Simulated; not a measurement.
Geometry relaxation of Ga15CoN16 (part 1 of 3)

The run: geometry relaxation of Ga15CoN16 (defect cell, 32 atoms in the cell). Method and program: DFT PBE, scalar-relativistic, plane waves, PAW, spin-polarised.

The structure derives from a Materials Project entry. It belongs to a series of runs on one base structure; here: Co on a Ga site (a), charge +0, atoms relaxed at the host's cell, started again with a moment of 2 μB. Figures and captions count atoms from 1; the log counts them from 0 in places.

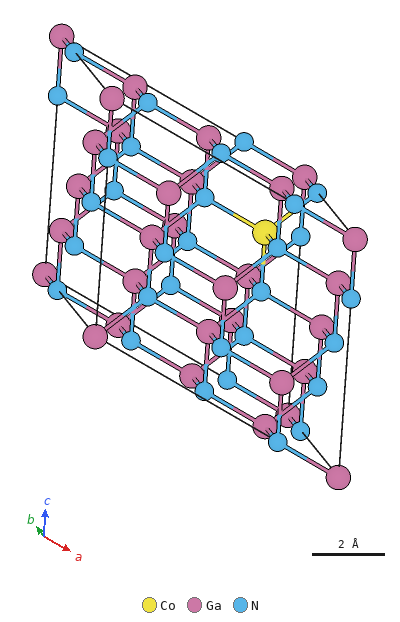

Fig. 1: The starting structure (ball-and-stick view of the cell of the calculation, seen slightly off an axis). An atom can appear more than once, as a periodic image. Near neighbours in the periodic cell (some may lie outside the picture): Co has 4 N at 1.96 Å; Ga has 4 N at 1.97 Å; N has 1 Co at 1.96 Å and 3 Ga at 1.97 Å; N has 4 Ga at 1.97 Å.

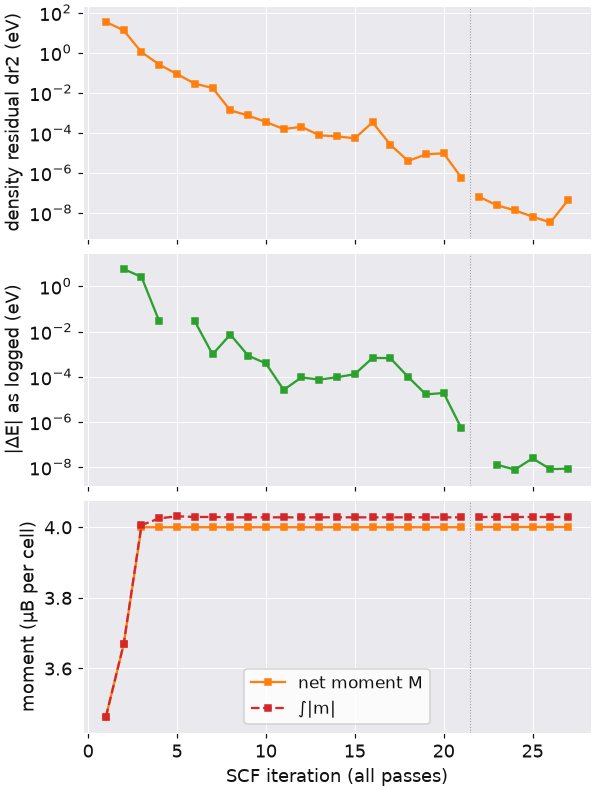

Fig. 2: Convergence of the self-consistent field: density residual dr2, size of the energy change and magnetic moment against the SCF iteration. The dotted lines part the SCF passes of the relaxation: geometry steps, rejected trials and re-solves on a re-selected basis. The passes take 21 and 6 iterations. The net moment goes from 3.5 to 4.0 μB per cell.

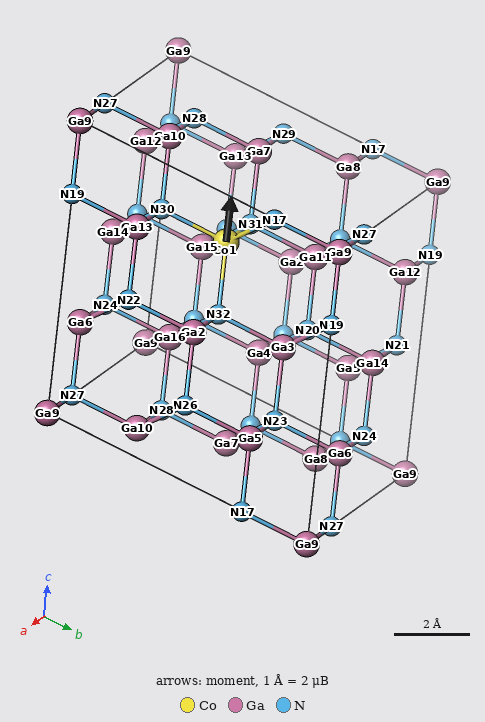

Fig. 3: Magnetic moments of the sites as black arrows (ball-and-stick view of the cell of the calculation, seen slightly off an axis; atoms are numbered from 1 in the order of the input); small moments hardly show. The run is collinear, so the axis drawn is arbitrary. Site moments: Co1 (2.50 μB); N17, N30, N31, N32 (0.17 μB). They are counted near the atoms and needn't add up to the moment of the cell.

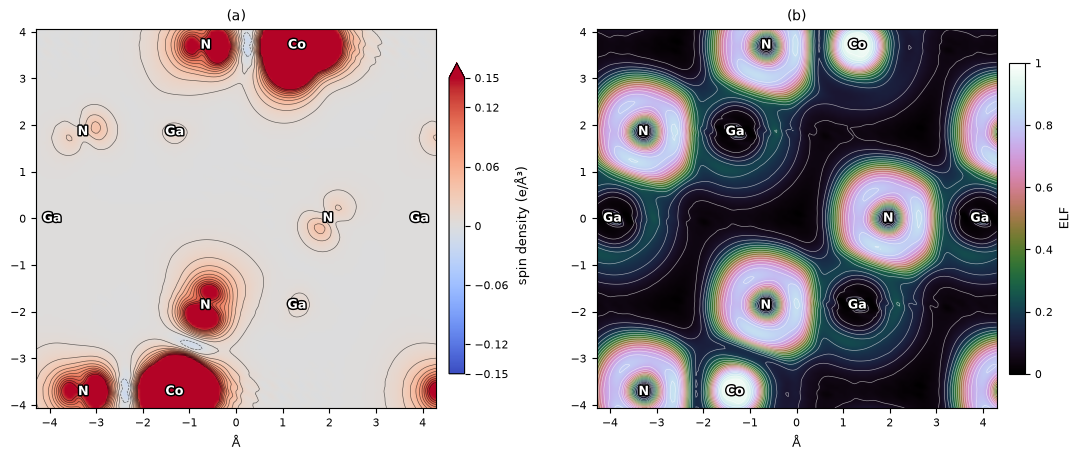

Fig. 4: (a) spin density (up minus down); (b) electron localisation function on the (101̄) plane of the calculation cell. Co–N (1.96 Å): the ELF is about 0.25 at the midpoint. Ga–N (1.97 Å): the ELF is about 0.45 at the midpoint. The strong features right at Co lie inside the PAW spheres (semicore, d or f shells) and say nothing about bonding. The spin density sits on Co: +2.5 μB in one cell of 32 atoms. The cell of the calculation (32 atoms) carries 4.0 μB net. Core electrons are frozen (PAW), so the fields are smoothed inside the atomic spheres.

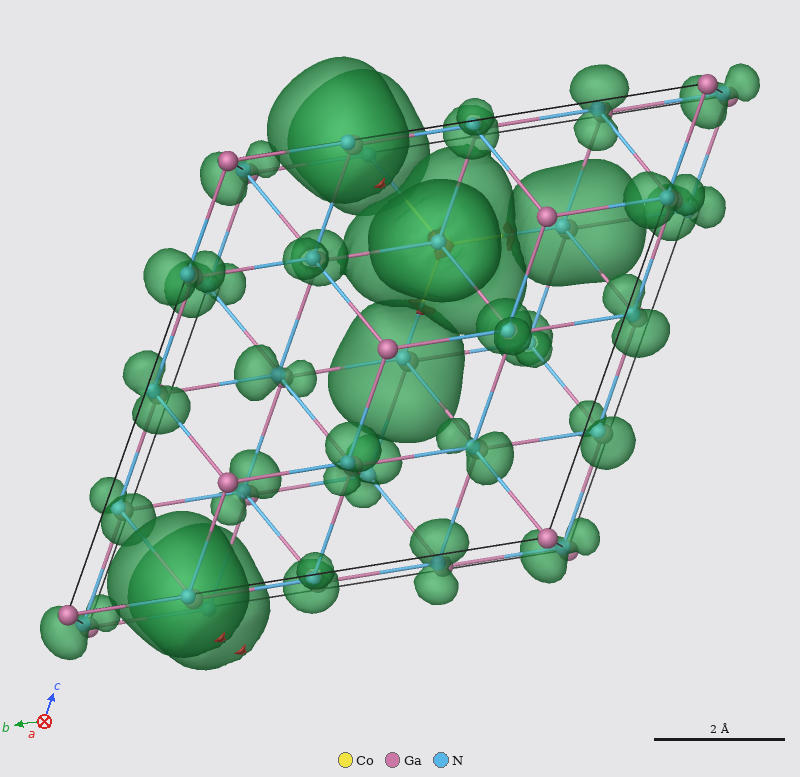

Fig. 5: Isosurfaces of the spin density at +0.01 (green) and −0.01 e/Å³ (red), seen at an oblique angle. Sticks mark near contacts. The outline is the calculation cell. The spin density sits on Co: +2.5 μB in one cell of 32 atoms. The cell of the calculation (32 atoms) carries 4.0 μB net.

These pictures come from the run below.

Input file
```yaml
crystal:
  lattice:
    - [-4.5484769843, -4.5484769843, 4.5484769843]
    - [4.5484769843, 4.5484769843, 4.5484769843]
    - [-4.5484769843, 4.5484769843, -4.5484769843]
  atoms:
    - { symbol: Co, position: [0.7491187586, 0.4982061644, 0.7480907285], spin: 2.0 }
    - { symbol: Ga, position: [-0.0006603327, 0.4982418409, 0.4987763959] }
    - { symbol: Ga, position: [0.7491790201, 0.7483391797, 0.4988320021] }
    - { symbol: Ga, position: [0.2491784906, 0.4982422394, 0.2481210434] }
    - { symbol: Ga, position: [-0.0017579925, 0.7473073334, 0.2468505104] }
    - { symbol: Ga, position: [0.7491072233, -0.001817908, 0.248070207] }
    - { symbol: Ga, position: [0.4998411129, 0.4982050225, -0.0017229193] }
    - { symbol: Ga, position: [0.2484983651, 0.7475437449, -0.0026513141] }
    - { symbol: Ga, position: [-0.0014957681, -0.0022866589, -0.0026228221] }
    - { symbol: Ga, position: [0.7491109867, 0.2489322254, -0.0017964821] }
    - { symbol: Ga, position: [0.5001091012, 0.7479290384, 0.7481506761] }
    - { symbol: Ga, position: [0.2491401153, -0.0017569836, 0.7480877692] }
    - { symbol: Ga, position: [-0.0011643226, 0.2492376043, 0.7481155481] }
    - { symbol: Ga, position: [0.4990113395, -0.0012330252, 0.4979752569] }
    - { symbol: Ga, position: [0.2497223091, 0.2480984063, 0.4980087893] }
    - { symbol: Ga, position: [0.4995133721, 0.2485761154, 0.2494386976] }
    - { symbol: "N", position: [-0.0018846217, 0.7473231814, -0.0038005412] }
    - { symbol: "N", position: [0.2496968129, 0.7482800538, 0.7480883275] }
    - { symbol: "N", position: [-0.0008054724, -0.0012029292, 0.7480712175] }
    - { symbol: "N", position: [0.4990279816, 0.7482265685, 0.4980350727] }
    - { symbol: "N", position: [0.2486043493, -0.0023306148, 0.4975974724] }
    - { symbol: "N", position: [-0.0008184054, 0.24808188, 0.4980228436] }
    - { symbol: "N", position: [0.7492042771, 0.7483309043, 0.2482552669] }
    - { symbol: "N", position: [0.4990658116, -0.0019113327, 0.2478859121] }
    - { symbol: "N", position: [0.2490865565, 0.2482161176, 0.2479615468] }
    - { symbol: "N", position: [-0.0007408638, 0.4982788172, 0.2481989268] }
    - { symbol: "N", position: [0.7491030805, -0.0016736306, -0.0018438781] }
    - { symbol: "N", position: [0.4991100711, 0.2481811172, -0.0013614647] }
    - { symbol: "N", position: [0.2491963815, 0.4981819211, -0.0018566905] }
    - { symbol: "N", position: [0.7481012173, 0.2490945907, 0.7479823278] }
    - { symbol: "N", position: [0.5001331719, 0.497267873, 0.7481461464] }
    - { symbol: "N", position: [0.7501838535, 0.4991474927, 0.5000309715] }
  host:
    lattice:
      - [0.0, 2.2742384922, 2.2742384922]
      - [2.2742384922, 0.0, 2.2742384922]
      - [2.2742384922, 2.2742384922, 0.0]
    atoms:
      - { symbol: Ga, position: [0.0, 0.0, 0.0] }
      - { symbol: "N", position: [0.75, 0.75, 0.75] }
basis:
  ecutwfc: 420
  xc_grid: 2
kpoints:
  mp_grid: { grid: [2, 2, 2], shift: [0.5, 0.5, 0.5] }
hamiltonian:
  xc: pbe
scf:
  occupations: { method: gaussian, width: 0.01 }
output:
  forces: true
  stress: false
  eigenvalues: true
  populations: true
  charged_corrections:
    defect_position: [0.75, 0.5, 0.75]
    epsilon: [[10.9988, 0.0, 0.0], [0.0, 10.9988, 0.0], [0.0, 0.0, 10.9988]]
  write_density: true
  write_potential: true
  elf: true
  volumetric_format: npy
magnetization:
  spin_polarized: true
relax:
  adjacent_minimum: "off"
  f_tol: 0.025
  max_steps: 45
```

Command:
```bash
dft run input.yaml --threads 4 --pin off --max-ram 10240MiB --backend cpu --events-out ev --progress --plain --runs-dir out
```

The program's output
```
Engine: dft, aarch64-unknown-linux-gnu
Pseudopotentials: kind: paw
Pseudopotential: Co, paw, valence charge 17, recommended cutoff 420 eV (normal), Co.paw
Pseudopotential: Ga, paw, valence charge 13, recommended cutoff 420 eV (normal), Ga.paw
Pseudopotential: N, paw, valence charge 5, recommended cutoff 420 eV (normal), N.paw
Functional definition: PBE
  parameter kappa = 0.804
  parameter beta = 0.06672455060314922
  exchange = pbe_x(kappa = kappa, mu = beta*pi^2/3)
  correlation = pbe_c(beta = beta)
Crystal: 32 atoms, lattice volume = 376.407 Å³
Basis set: ecut = 420 eV, 7395 PW (Γ), exchange–correlation on 108×108×108 points (8 copies of the dense FFT grid, shifted against one another)
Bands: 179, of which v1, the nominal top of the filled ones, is band 146 counted from 1 (145 counted from 0)
Symmetry: 1 space group operations
Space group: P1 (ITA 1), of the structure as read, at distance tolerance 7.2e-5 Å
Magnetic group: BNS 1.1 (UNI 1), of the structure as read, at distance tolerance 7.2e-5 Å
k-points: 4 of 8 (time reversal used)
Non-local potential: Co, projectors of the file, l = 0: 3, l = 1: 2, l = 2: 3, l = 3: 1
Non-local potential: Ga, projectors of the file, l = 0: 2, l = 1: 2, l = 2: 3, l = 3: 1
Non-local potential: N, projectors of the file, l = 0: 2, l = 1: 2, l = 2: 1
PAW form: soft (Blöchl's): semilocal exchange-correlation on the pseudo side does not see the compensation charge
PAW one-centre angular grid: Co, 590 points (default); XC on 64 Gauss nodes
PAW one-centre angular grid: Ga, 590 points (default); XC on 64 Gauss nodes
PAW one-centre angular grid: N, 110 points (default); XC on 64 Gauss nodes
Initial density: superposition of atomic densities (chi_scale 0.1, normalization cell, long waves kept (reshape's long-wave potential 0.01 eV rms))
Starting moments: Σ|m| = 2 μB on 1 of 32 sites
Initial wavefunctions: pseudopotential atomic-orbital guess
Functional: x = pbe(κ = 0.804, μ = 0.2195149727645171), c = pbe(β = 0.06672455060314922)
```

Run time: the PBE relaxation behind this (32 atoms in its input) took 2.1 min (wall time) on 4 threads of Arm Neoverse V1, with a peak memory of 1.7 GiB. The machine was shared, so the time is rough. The program was a development build.
